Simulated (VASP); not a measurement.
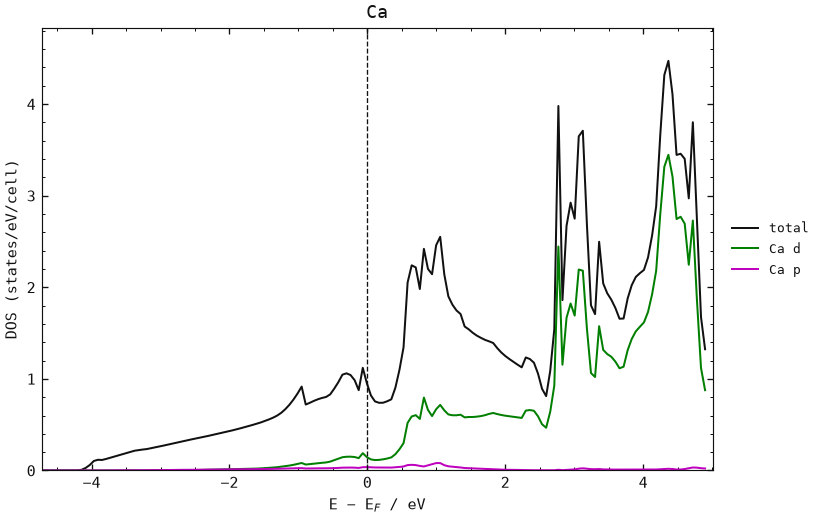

Density of states. Energies are counted from the Fermi level. The partial curves are projected inside the PAW spheres; the rest of the total lies in parts that aren't drawn and between the spheres.

System: fcc Ca, space group Fm-3m, 1 atom in the primitive cell.

```xyz
1
Lattice="0.0000 2.7942 2.7942 2.7942 0.0000 2.7942 2.7942 2.7942 0.0000" Properties=species:S:1:pos:R:3 pbc="T T T"
Ca    0.0000    0.0000    0.0000
```

Computed with VASP 6.6.1: r2SCAN, VASP PAW PBE potentials, release 54 (Ca_sv), no spin polarisation, no spin-orbit coupling, 8×8×8 k mesh in the self-consistent step, 520 eV cutoff, tetrahedron occupations.

### Metal or insulator, and how many states lie at the Fermi level?

It is a metal. The density of states at the Fermi level is about 0.89 per eV and cell (mean within 0.25 eV).

The density of states comes from the program's own step for it, whose mesh and broadening can differ from those of the self-consistent step. The PAW data sets were made with another functional.

Timing: the VASP run behind this took 95 s (wall time) on one MPI rank of Intel Xeon Platinum 8488C (Sapphire Rapids). Launch command: `mpirun -np 1 vasp_std > vasp.out`. The host was shared, so the time is rough.
